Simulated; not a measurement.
# ScRu3: single points about a listed cell

A set of self-consistent runs on ScRu3 under swapped elements, distortions that keep the symmetry, other functionals, to map its energy surface near the listed cell.

Computed with an electronic-structure code (DFT PBEsol, scalar-relativistic, plane waves, PAW, unless a step's input says otherwise).

## (1) The system as given

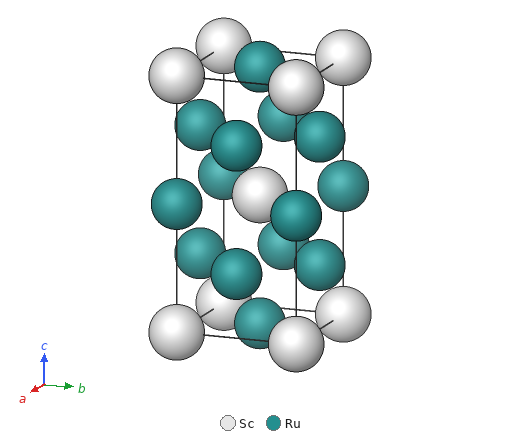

Start, viewed slightly off an axis; scandium white, ruthenium teal. Atoms on the faces are drawn again on the opposite ones. The cell drawn here is the conventional one.

Structure file:

```xyz
4
Lattice="-1.9493 1.9493 4.0223 1.9493 -1.9493 4.0223 1.9493 1.9493 -4.0223" Properties=species:S:1:pos:R:3 pbc="T T T"
Sc    0.0000    0.0000    0.0000
Ru    0.0000    1.9493    2.0111
Ru    1.9493    0.0000    2.0111
Ru    0.0000    0.0000    4.0223
```

The structure comes from the Materials Project (structure only).

## (2) Functional and cell changed: LDA

What differs from the listed cell: strain xx, yy, zz, yz, xz, xy = -1.4, -1.4, +7.6, +0.0, +0.0, +0.0 %.

input.yaml

```yaml
crystal:
  lattice:
    - [-1.9223787184, 1.9223787184, 4.3288297971]
    - [1.9223787184, -1.9223787184, 4.3288297971]
    - [1.9223787184, 1.9223787184, -4.3288297971]
  atoms:
    - { symbol: Sc, position: [0.0, 0.0, 0.0] }
    - { symbol: Ru, position: [0.75, 0.25, 0.5] }
    - { symbol: Ru, position: [0.25, 0.75, 0.5] }
    - { symbol: Ru, position: [0.5, 0.5, 0.0] }
basis:
  ecutwfc: 420
kpoints:
  mp_grid: { grid: [16, 16, 16] }
hamiltonian:
  xc: lda
scf:
  occupations: { method: gaussian, width: 0.1 }
output:
  forces: true
  stress: true
  eigenvalues: true
```

What it wrote:

```text
Warning: RAYON_NUM_THREADS=1 ignored (pool sized by the plan → 1); use --threads N
Engine: dft, x86_64-unknown-linux-gnu
Pseudopotentials: kind: paw
Pseudopotential: Sc, paw, valence charge 11, recommended cutoff 420 eV (normal), Sc.paw
Pseudopotential: Ru, paw, valence charge 16, recommended cutoff 420 eV (normal), Ru.paw
Functional definition: SPW92
  exchange = slater_x
  correlation = pw_c
Crystal: 4 atoms, lattice volume = 63.989 Å³
Basis set: ecut = 420 eV, 1299 PW (Γ)
Bands: 36, of which v1, the nominal top of the filled ones, is band 30 counted from 1 (29 counted from 0)
Symmetry: 16 space group operations
Space group: I4/mmm (ITA 139), of the structure as read, at distance tolerance 4.0e-5 Å
k-points: 349 of 4096
Non-local potential: Sc, projectors of the file, l = 0: 3, l = 1: 2, l = 2: 3, l = 3: 1
Non-local potential: Ru, projectors of the file, l = 0: 3, l = 1: 2, l = 2: 2, l = 3: 1
PAW form: soft (Blöchl's): semilocal exchange-correlation on the pseudo side does not see the compensation charge
PAW frozen core: Sc, regenerated for the run's functional, and the local potential with it (the file was generated under x = pbe(κ = 0.804, μ = 0.2195149727645171), c = pbe(β = 0.06672455060314922))
PAW frozen core: Ru, regenerated for the run's functional, and the local potential with it (the file was generated under x = pbe(κ = 0.804, μ = 0.2195149727645171), c = pbe(β = 0.06672455060314922))
PAW one-centre angular grid: Sc, 590 points (default); XC on 64 Gauss nodes
PAW one-centre angular grid: Ru, 590 points (default); XC on 64 Gauss nodes
Initial density: superposition of atomic densities (neutral atoms: chi_scale 0, normalization atom), corrected by the library's trained network
Initial wavefunctions: pseudopotential atomic-orbital guess
Functional: x = slater, c = lda
SCF iter   1: F=—  HF=-19363.396675 eV  |F-HF|=—  |Δ(HF+E_count)|=         —  Δρ=1.07e-2  dr2=9.61e-2  ethr=1.77e-3  ⟨swp⟩=3.6  Hψ=38346  notcnv=0
preconditioner: auto → Kerker (q_TF=auto, 2.692 Å⁻¹)  [metal: Δε(μ)=0.003 eV  Ē_g=4.080 eV  σ=0.100 eV  W_gap=0.02  n_scr=14 (ndim 8)  ℏωp=24.1 eV  f_vac=0.000  D(μ)=4.42/eV (n_scr^D=36)]
SCF iter   2: F=—  HF=-19363.391447 eV  |F-HF|=—  |Δ(HF+E_count)|=   5.23e-3  Δρ=5.28e-3  dr2=2.39e-2  ethr=1.63e-4  ⟨swp⟩=1.0  Hψ=15356  notcnv=0
SCF iter   3: F=—  HF=-19363.388877 eV  |F-HF|=—  |Δ(HF+E_count)|=   2.57e-3  Δρ=8.46e-4  dr2=5.63e-4  ethr=4.05e-5  ⟨swp⟩=1.3  Hψ=12222  notcnv=0
SCF iter   4: F=—  HF=-19363.388778 eV  |F-HF|=—  |Δ(HF+E_count)|=   9.90e-5  Δρ=1.41e-4  dr2=1.48e-5  ethr=9.54e-7  ⟨swp⟩=2.2  Hψ=18681  notcnv=0  defer=1
SCF iter   5: F=—  HF=-19363.388776 eV  |F-HF|=—  |Δ(HF+E_count)|=   1.84e-6  Δρ=3.70e-5  dr2=1.34e-6  ethr=2.51e-8  ⟨swp⟩=2.0  Hψ=21189  notcnv=0  defer=1
SCF iter   6: F=-19363.388776 eV  HF=-19363.388776 eV  |F-HF|=3.69e-8  |Δ(HF+E_count)|=   2.27e-7  Δρ=1.18e-5  dr2=7.17e-8  ethr=1.69e-10  ⟨swp⟩=5.9  Hψ=52717  notcnv=0
SCF 1 converged in 6 iterations: F = -19363.388776 eV  dr2 = 7.17e-8
SCF converged after 6 iterations
Free energy (F): -19363.388776 eV
Harris-Foulkes:  -19363.388776 eV  (|F-HF|=3.69e-8)
Internal energy: -19363.366308 eV  (E = F + TS)
E sigma→0 (E₀):  -19363.377542 eV
Entropy (-TS):   -0.022468 eV (-5.617 meV/atom)
Fermi energy:    17.673469 eV
--- Per-component energies (eV) ---
  E_band       = -468.225871
  E_kinetic    = 1800.833140
  E_local      = -5113.700259  (includes V_loc(G=0)·N_el)
  E_nonlocal   = 1134.087861
  E_hartree    = 1672.471320
  E_xc         = -668.575303
  E_vxc        = -841.124908  (∫ρ·V_xc dr)
  E_paw        = -10935.031282  (= ΣΔE_a)
  E_vpaw       = -793.249180  (= ΣTr[D̂ρ^β])
  E_aug_tail   = -0.000678  (compensation charges beyond the density's cutoff)
  E_ewald      = -7255.471084
  E_core_change = 2.019978  (= ΣΔE_core)
  E_smearing   = -0.022468  (= −TS)
  E_closure    = 0.000000  (closes the sum)
  Σ components = -19363.388776   (vs F -19363.388776, Δ=0.00e0)
--- Forces (eV/Å), atoms counted from 1 ---
  atom   1  Sc    -0.00000000     0.00000000    -0.00000000
  atom   2  Ru     0.00000000    -0.00000000     0.00000000
  atom   3  Ru    -0.00000000     0.00000000     0.00000000
  atom   4  Ru     0.00000000     0.00000000    -0.00000000
  max |Σ_I F_I| component: 2.84e-29 eV/Å
--- Stress (GPa, compression-positive) ---
      -18.754361       0.000000       0.000000
        0.000000     -18.754361       0.000000
        0.000000      -0.000000     -25.507361
  P = ⅓ Tr σ = -21.0054 GPa (-210.054 kbar)
--- Band table (eV; the first three rows and the last of 349) ---
  k-point 0: bands = ["-54.5819", "-54.4779", "-54.2713", "-30.3348", "-24.8038", "-24.8038", "-24.6952", "-24.4751", "-24.3995", "-24.3995", "-24.2784", "-24.2784", "-24.2601", "-9.3149", "-9.2725", "-9.2725", "11.1030", "13.2000", "13.5543", "13.5941", "14.5423", "15.1525", "15.1525", "15.7191", "15.7191", "16.0258", "17.2169", "17.3510", "17.4331", "17.4331", "18.7696", "19.8672", "20.2113", "20.2599", "21.4322", "21.4322"]
  k-point 1: bands = ["-54.5798", "-54.4798", "-54.2713", "-30.3350", "-24.8087", "-24.7861", "-24.6889", "-24.4825", "-24.4136", "-24.3951", "-24.2828", "-24.2760", "-24.2618", "-9.3150", "-9.2776", "-9.2736", "11.2071", "13.2756", "13.6314", "13.6650", "14.6138", "15.0638", "15.2220", "15.6199", "15.7344", "16.0837", "17.2342", "17.2483", "17.3097", "17.5720", "18.6912", "19.5582", "19.9936", "20.3019", "21.4539", "21.4828"]
  k-point 2: bands = ["-54.5740", "-54.4852", "-54.2716", "-30.3356", "-24.8215", "-24.7354", "-24.6717", "-24.5010", "-24.4588", "-24.3849", "-24.2907", "-24.2698", "-24.2668", "-9.3152", "-9.2908", "-9.2769", "11.5083", "13.4631", "13.8591", "13.8996", "14.8221", "14.8301", "15.3470", "15.4273", "15.7557", "16.2352", "16.9842", "17.1851", "17.3278", "17.5939", "18.4745", "19.0960", "19.5488", "20.3955", "21.1965", "21.4728"]
  k-point 348: bands = ["-54.5785", "-54.4780", "-54.2747", "-30.3383", "-24.8200", "-24.8200", "-24.5746", "-24.4729", "-24.3780", "-24.3690", "-24.3690", "-24.2920", "-24.2920", "-9.3303", "-9.2691", "-9.2691", "12.7609", "12.8571", "13.4269", "13.5782", "13.6696", "13.6696", "13.9707", "15.4688", "16.0362", "17.0320", "17.6338", "17.6338", "18.4820", "18.4820", "18.8183", "19.0471", "20.2105", "21.5915", "21.7584", "21.7584"]
```

Wall time 34 s (1 thread of an x86-64 CPU, shared host); peak memory 0.82 GiB.

## (3) Substitution of an element, cell strained: Ru → Nb, first probe

Against the listed cell: Nb takes all sites of Ru, and lengths are scaled by 1.053 as a first guess of the size; strain xx, yy, zz, yz, xz, xy = +0.9, +0.9, +0.9, +0.0, +0.0, +0.0 %.

input.yaml

```yaml
crystal:
  lattice:
    - [-2.0713452846, 2.0713452846, 4.2742157385]
    - [2.0713452846, -2.0713452846, 4.2742157385]
    - [2.0713452846, 2.0713452846, -4.2742157385]
  atoms:
    - { symbol: Sc, position: [0.0, 0.0, 0.0] }
    - { symbol: Nb, position: [0.75, 0.25, 0.5] }
    - { symbol: Nb, position: [0.25, 0.75, 0.5] }
    - { symbol: Nb, position: [0.5, 0.5, 0.0] }
basis:
  ecutwfc: 420
kpoints:
  mp_grid: { grid: [6, 6, 6] }
hamiltonian:
  xc: pbesol
scf:
  occupations: { method: gaussian, width: 0.1 }
output:
  forces: true
  stress: true
  eigenvalues: true
```

What it wrote:

```text
Warning: RAYON_NUM_THREADS=1 ignored (pool sized by the plan → 1); use --threads N
Engine: dft, x86_64-unknown-linux-gnu
Pseudopotentials: kind: paw
Pseudopotential: Sc, paw, valence charge 11, recommended cutoff 420 eV (normal), Sc.paw
Pseudopotential: Nb, paw, valence charge 13, recommended cutoff 420 eV (normal), Nb.paw
Functional definition: PBEsol
  exchange = pbesol_x
  correlation = pbesol_c
Crystal: 4 atoms, lattice volume = 73.354 Å³
Basis set: ecut = 420 eV, 1403 PW (Γ), exchange–correlation on 72×72×72 points (8 copies of the dense FFT grid, shifted against one another)
Bands: 30, of which v1, the nominal top of the filled ones, is band 25 counted from 1 (24 counted from 0)
Symmetry: 16 space group operations
Space group: I4/mmm (ITA 139), of the structure as read, at distance tolerance 4.2e-5 Å
k-points: 30 of 216
Non-local potential: Sc, projectors of the file, l = 0: 3, l = 1: 2, l = 2: 3, l = 3: 1
Non-local potential: Nb, projectors of the file, l = 0: 3, l = 1: 2, l = 2: 2, l = 3: 1
PAW form: soft (Blöchl's): semilocal exchange-correlation on the pseudo side does not see the compensation charge
PAW frozen core: Sc, regenerated for the run's functional, and the local potential with it (the file was generated under x = pbe(κ = 0.804, μ = 0.2195149727645171), c = pbe(β = 0.06672455060314922))
PAW frozen core: Nb, regenerated for the run's functional, and the local potential with it (the file was generated under x = pbe(κ = 0.804, μ = 0.2195149727645171), c = pbe(β = 0.06672455060314922))
PAW one-centre angular grid: Sc, 590 points (default); XC on 64 Gauss nodes
PAW one-centre angular grid: Nb, 590 points (default); XC on 64 Gauss nodes
Initial density: superposition of atomic densities (neutral atoms: chi_scale 0, normalization atom), corrected by the library's trained network
Initial wavefunctions: pseudopotential atomic-orbital guess
Functional: x = pbesol(κ = 0.804, μ = 0.12345679012345678), c = pbesol(β = 0.046)
SCF iter   1: F=—  HF=-15596.547911 eV  |F-HF|=—  |Δ(HF+E_count)|=         —  Δρ=6.25e-3  dr2=2.94e-2  ethr=1.77e-3  ⟨swp⟩=4.0  Hψ=3472  notcnv=0
preconditioner: auto → Kerker (q_TF=auto, 2.559 Å⁻¹)  [metal: Δε(μ)=0.005 eV  Ē_g=2.966 eV  σ=0.100 eV  W_gap=0.03  n_scr=14 (ndim 8)  ℏωp=18.4 eV  f_vac=0.000  D(μ)=5.37/eV (n_scr^D=60)]
SCF iter   2: F=—  HF=-15596.540781 eV  |F-HF|=—  |Δ(HF+E_count)|=   7.13e-3  Δρ=2.97e-3  dr2=6.48e-3  ethr=5.88e-5  ⟨swp⟩=1.2  Hψ=1147  notcnv=0
SCF iter   3: F=—  HF=-15596.538862 eV  |F-HF|=—  |Δ(HF+E_count)|=   1.92e-3  Δρ=5.15e-4  dr2=2.36e-4  ethr=1.30e-5  ⟨swp⟩=2.1  Hψ=1211  notcnv=0
SCF iter   4: F=—  HF=-15596.538793 eV  |F-HF|=—  |Δ(HF+E_count)|=   6.93e-5  Δρ=1.01e-4  dr2=9.86e-6  ethr=4.72e-7  ⟨swp⟩=2.0  Hψ=1129  notcnv=0
SCF iter   5: F=—  HF=-15596.538793 eV  |F-HF|=—  |Δ(HF+E_count)|=   4.80e-7  Δρ=2.32e-5  dr2=3.89e-7  ethr=1.97e-8  ⟨swp⟩=2.0  Hψ=1124  notcnv=0
SCF iter   6: F=-15596.538793 eV  HF=-15596.538793 eV  |F-HF|=9.40e-9  |Δ(HF+E_count)|=   9.02e-8  Δρ=4.56e-6  dr2=1.85e-8  ethr=2.00e-10  ⟨swp⟩=5.6  Hψ=3221  notcnv=0
SCF 1 converged in 6 iterations: F = -15596.538793 eV  dr2 = 1.85e-8
SCF converged after 6 iterations
Free energy (F): -15596.538793 eV
Harris-Foulkes:  -15596.538793 eV  (|F-HF|=9.40e-9)
Internal energy: -15596.511218 eV  (E = F + TS)
E sigma→0 (E₀):  -15596.525005 eV
Entropy (-TS):   -0.027574 eV (-6.894 meV/atom)
Fermi energy:    16.462603 eV
--- Per-component energies (eV) ---
  E_band       = -347.748243
  E_kinetic    = 1449.626220
  E_local      = -2850.067959  (includes V_loc(G=0)·N_el)
  E_nonlocal   = 450.845279
  E_hartree    = 906.312494
  E_xc         = -627.563478
  E_vxc        = -767.135442  (∫ρ·V_xc dr)
  E_paw        = -9986.079242  (= ΣΔE_a)
  E_vpaw       = -443.643162  (= ΣTr[D̂ρ^β])
  E_aug_tail   = 0.000034  (compensation charges beyond the density's cutoff)
  E_ewald      = -4940.279719
  E_core_change = 0.695152  (= ΣΔE_core)
  E_smearing   = -0.027574  (= −TS)
  E_closure    = 0.000000  (closes the sum)
  Σ components = -15596.538793   (vs F -15596.538793, Δ=0.00e0)
--- Forces (eV/Å), atoms counted from 1 ---
  atom   1  Sc     0.00000000     0.00000000     0.00000000
  atom   2  Nb     0.00000000     0.00000000     0.00000000
  atom   3  Nb     0.00000000     0.00000000     0.00000000
  atom   4  Nb     0.00000000     0.00000000     0.00000000
  max |Σ_I F_I| component: 4.34e-19 eV/Å
--- Stress (GPa, compression-positive) ---
        1.890069       0.000000       0.000000
        0.000000       1.890069       0.000000
        0.000000       0.000000       3.585254
  P = ⅓ Tr σ = 2.4551 GPa (24.551 kbar)
--- Band table (eV; the first three rows and the last of 30) ---
  k-point 0: bands = ["-38.0581", "-37.8510", "-37.8286", "-31.9372", "-14.5172", "-14.3919", "-14.3919", "-14.1371", "-14.1371", "-13.9565", "-13.6848", "-13.6848", "-13.6516", "-10.7304", "-10.7000", "-10.7000", "10.3755", "12.7049", "13.5245", "13.5925", "14.3915", "15.3258", "15.3258", "15.8548", "15.8548", "16.8396", "17.3908", "17.3908", "18.3860", "18.6607"]
  k-point 1: bands = ["-38.0320", "-37.8560", "-37.8488", "-31.9380", "-14.5516", "-14.3437", "-14.2592", "-14.2139", "-14.1473", "-13.8669", "-13.8603", "-13.6677", "-13.6646", "-10.7352", "-10.7337", "-10.6945", "11.0487", "13.2046", "14.0226", "14.1412", "14.6207", "14.8604", "15.0707", "15.8161", "16.0179", "16.9204", "17.1664", "17.5248", "18.2492", "18.3207"]
  k-point 2: bands = ["-37.9716", "-37.8889", "-37.8741", "-31.9389", "-14.6489", "-14.4140", "-14.3333", "-14.1758", "-14.0729", "-13.8450", "-13.7570", "-13.7411", "-13.6429", "-10.7416", "-10.7388", "-10.6839", "12.6691", "13.3859", "13.6766", "14.2727", "15.0405", "15.3935", "15.6754", "16.0489", "16.3074", "16.8959", "17.0118", "17.0602", "17.6826", "17.7850"]
  k-point 29: bands = ["-37.9920", "-37.9175", "-37.8291", "-31.9398", "-14.5445", "-14.5445", "-14.1312", "-14.0321", "-13.9389", "-13.9380", "-13.9380", "-13.7250", "-13.7250", "-10.7771", "-10.6939", "-10.6939", "12.4267", "12.4547", "12.8962", "12.9191", "13.4948", "13.4948", "14.4180", "15.3936", "16.9226", "17.5680", "18.5769", "18.5769", "19.2131", "19.2131"]
```

Wall time 3.8 s (1 thread of an x86-64 CPU, shared host); peak memory 0.44 GiB.

## (4) Substitution of an element, cell strained: Ru → Nb

Edit input.yaml of step 3 so:

```diff
@@ -13,3 +13,3 @@
 kpoints:
-  mp_grid: { grid: [6, 6, 6] }
+  mp_grid: { grid: [14, 14, 14] }
 hamiltonian:
@@ -22 +22,2 @@
   eigenvalues: true
+  populations: true
```

What it wrote:

```text
Warning: RAYON_NUM_THREADS=1 ignored (pool sized by the plan → 1); use --threads N
Engine: dft, x86_64-unknown-linux-gnu
Pseudopotentials: kind: paw
Pseudopotential: Sc, paw, valence charge 11, recommended cutoff 420 eV (normal), Sc.paw
Pseudopotential: Nb, paw, valence charge 13, recommended cutoff 420 eV (normal), Nb.paw
Functional definition: PBEsol
  exchange = pbesol_x
  correlation = pbesol_c
Crystal: 4 atoms, lattice volume = 73.354 Å³
Basis set: ecut = 420 eV, 1403 PW (Γ), exchange–correlation on 72×72×72 points (8 copies of the dense FFT grid, shifted against one another)
Bands: 30, of which v1, the nominal top of the filled ones, is band 25 counted from 1 (24 counted from 0)
Symmetry: 16 space group operations
Space group: I4/mmm (ITA 139), of the structure as read, at distance tolerance 4.2e-5 Å
k-points: 244 of 2744
Non-local potential: Sc, projectors of the file, l = 0: 3, l = 1: 2, l = 2: 3, l = 3: 1
Non-local potential: Nb, projectors of the file, l = 0: 3, l = 1: 2, l = 2: 2, l = 3: 1
PAW form: soft (Blöchl's): semilocal exchange-correlation on the pseudo side does not see the compensation charge
PAW frozen core: Sc, regenerated for the run's functional, and the local potential with it (the file was generated under x = pbe(κ = 0.804, μ = 0.2195149727645171), c = pbe(β = 0.06672455060314922))
PAW frozen core: Nb, regenerated for the run's functional, and the local potential with it (the file was generated under x = pbe(κ = 0.804, μ = 0.2195149727645171), c = pbe(β = 0.06672455060314922))
PAW one-centre angular grid: Sc, 590 points (default); XC on 64 Gauss nodes
PAW one-centre angular grid: Nb, 590 points (default); XC on 64 Gauss nodes
Initial density: superposition of atomic densities (neutral atoms: chi_scale 0, normalization atom), corrected by the library's trained network
Initial wavefunctions: pseudopotential atomic-orbital guess
Functional: x = pbesol(κ = 0.804, μ = 0.12345679012345678), c = pbesol(β = 0.046)
SCF iter   1: F=—  HF=-15596.552071 eV  |F-HF|=—  |Δ(HF+E_count)|=         —  Δρ=5.94e-3  dr2=2.45e-2  ethr=1.77e-3  ⟨swp⟩=4.0  Hψ=28183  notcnv=0
preconditioner: auto → Kerker (q_TF=auto, 2.559 Å⁻¹)  [metal: Δε(μ)=0.003 eV  Ē_g=2.966 eV  σ=0.100 eV  W_gap=0.02  n_scr=14 (ndim 8)  ℏωp=18.4 eV  f_vac=0.000  D(μ)=5.55/eV (n_scr^D=68)]
SCF iter   2: F=—  HF=-15596.546017 eV  |F-HF|=—  |Δ(HF+E_count)|=   6.05e-3  Δρ=2.82e-3  dr2=5.11e-3  ethr=4.90e-5  ⟨swp⟩=1.2  Hψ=9397  notcnv=0  defer=1
SCF iter   3: F=—  HF=-15596.544603 eV  |F-HF|=—  |Δ(HF+E_count)|=   1.41e-3  Δρ=4.89e-4  dr2=1.59e-4  ethr=1.02e-5  ⟨swp⟩=2.0  Hψ=9339  notcnv=0  defer=1
SCF iter   4: F=—  HF=-15596.544568 eV  |F-HF|=—  |Δ(HF+E_count)|=   3.55e-5  Δρ=8.22e-5  dr2=5.11e-6  ethr=3.19e-7  ⟨swp⟩=2.0  Hψ=9248  notcnv=0  defer=1
SCF iter   5: F=—  HF=-15596.544567 eV  |F-HF|=—  |Δ(HF+E_count)|=   1.15e-6  Δρ=1.74e-5  dr2=2.31e-7  ethr=1.02e-8  ⟨swp⟩=2.0  Hψ=9207  notcnv=0  defer=1
SCF iter   6: F=-15596.544566 eV  HF=-15596.544566 eV  |F-HF|=7.87e-9  |Δ(HF+E_count)|=   5.14e-8  Δρ=3.65e-6  dr2=1.31e-8  ethr=2.00e-10  ⟨swp⟩=5.3  Hψ=24466  notcnv=0
SCF 1 converged in 6 iterations: F = -15596.544566 eV  dr2 = 1.31e-8
SCF converged after 6 iterations
Free energy (F): -15596.544566 eV
Harris-Foulkes:  -15596.544566 eV  (|F-HF|=7.87e-9)
Internal energy: -15596.516935 eV  (E = F + TS)
E sigma→0 (E₀):  -15596.530751 eV
Entropy (-TS):   -0.027632 eV (-6.908 meV/atom)
Fermi energy:    16.449223 eV
--- Per-component energies (eV) ---
  E_band       = -347.781014
  E_kinetic    = 1449.652861
  E_local      = -2850.021289  (includes V_loc(G=0)·N_el)
  E_nonlocal   = 450.793654
  E_hartree    = 906.301092
  E_xc         = -627.587516
  E_vxc        = -767.164730  (∫ρ·V_xc dr)
  E_paw        = -9986.071204  (= ΣΔE_a)
  E_vpaw       = -443.645595  (= ΣTr[D̂ρ^β])
  E_aug_tail   = 0.000034  (compensation charges beyond the density's cutoff)
  E_ewald      = -4940.279719
  E_core_change = 0.695152  (= ΣΔE_core)
  E_smearing   = -0.027632  (= −TS)
  E_closure    = -0.000000  (closes the sum)
  Σ components = -15596.544566   (vs F -15596.544566, Δ=0.00e0)
--- Forces (eV/Å), atoms counted from 1 ---
  atom   1  Sc     0.00000000     0.00000000     0.00000000
  atom   2  Nb     0.00000000     0.00000000     0.00000000
  atom   3  Nb     0.00000000    -0.00000000     0.00000000
  atom   4  Nb     0.00000000     0.00000000    -0.00000000
  max |Σ_I F_I| component: 5.42e-20 eV/Å
--- Stress (GPa, compression-positive) ---
        1.987159       0.000000      -0.000000
        0.000000       1.987159      -0.000000
        0.000000       0.000000       3.704674
  P = ⅓ Tr σ = 2.5597 GPa (25.597 kbar)
--- Band table (eV; the first three rows and the last of 244) ---
  k-point 0: bands = ["-38.0595", "-37.8642", "-37.8141", "-31.9420", "-14.5265", "-14.3717", "-14.3717", "-14.1616", "-14.1616", "-13.9535", "-13.6693", "-13.6693", "-13.6649", "-10.7305", "-10.7077", "-10.7077", "10.3763", "12.7036", "13.5330", "13.6117", "14.3715", "15.3302", "15.3302", "15.8444", "15.8444", "16.8358", "17.3932", "17.3932", "18.3846", "18.6512"]
  k-point 1: bands = ["-38.0547", "-37.8648", "-37.8181", "-31.9422", "-14.5282", "-14.3684", "-14.3368", "-14.1903", "-14.1606", "-13.9314", "-13.7064", "-13.6671", "-13.6652", "-10.7311", "-10.7164", "-10.7066", "10.5058", "12.8074", "13.6268", "13.7146", "14.4599", "15.1718", "15.4231", "15.6798", "15.8923", "16.9115", "17.2809", "17.3913", "18.4641", "18.6951"]
  k-point 2: bands = ["-38.0411", "-37.8667", "-37.8293", "-31.9427", "-14.5412", "-14.3483", "-14.2532", "-14.2381", "-14.1626", "-13.8855", "-13.8073", "-13.6754", "-13.6548", "-10.7362", "-10.7330", "-10.7035", "10.8781", "13.0852", "13.9044", "14.0175", "14.7193", "14.7782", "15.2464", "15.6937", "15.9907", "17.0155", "17.0968", "17.4707", "18.4324", "18.4886"]
  k-point 243: bands = ["-37.9774", "-37.9467", "-37.8146", "-31.9446", "-14.5372", "-14.5372", "-14.1281", "-14.0576", "-13.9540", "-13.9540", "-13.9359", "-13.7051", "-13.7051", "-10.7773", "-10.7016", "-10.7016", "12.4422", "12.4681", "12.8831", "12.9028", "13.4931", "13.4931", "14.4407", "15.3756", "16.9208", "17.5626", "18.5834", "18.5834", "19.2026", "19.2026"]
--- Löwdin populations: 4 sites ---
  site symbol       q [e]
     0     Sc     10.5273
     1     Nb     13.0916
     2     Nb     13.0916
     3     Nb     13.0759
  spilling = 0.004273 (of n_electrons = 50.000000)
```

Run time: 30 s. Hardware: 1 thread of an x86-64 CPU, shared host; peak memory 0.68 GiB.

Per atom:

| atom | Löwdin electrons |
| --- | --- |
| Sc1 | 10.53 |
| Nb2 | 13.09 |
| Nb3 | 13.09 |
| Nb4 | 13.08 |

The Löwdin counts miss 0.21 of the 50 electrons, which the atomic orbitals do not span, so they are no charges.

(Continued in part 2 of 2.)
